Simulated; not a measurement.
# Band structure of WS₂

A single layer of WS₂ with a hexagonal cell, 3.1 Å from its lowest to its highest nuclei; a = 3.180 Å in the plane. The bands below were taken from a PBE calculation with spin–orbit coupling by the program (a plane-wave cutoff of 600 eV and 18 × 18 × 1 k-points). Dots are the computed points. Zero is the top of the valence band.

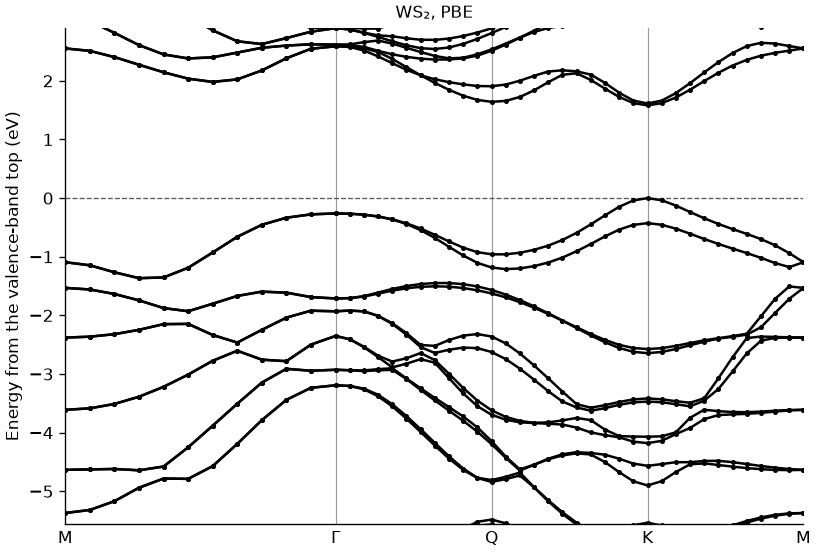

**Where on the path is the highest filled state?** At K.

**Where is the bottom of the conduction band?** At K.

**Is the gap on this path direct, and how large is it?** Direct, 1.58 eV.

PBE as a rule gives too small a gap, so the measured one is probably larger.

Run time: 38 s on 4 threads of AMD EPYC 7R13 (Zen 3), shared host (SCF, fields at the nuclei and bands, PBE, spin-orbit, WS2, 3 atoms, k-mesh 18×18×1, cutoff 600 eV).
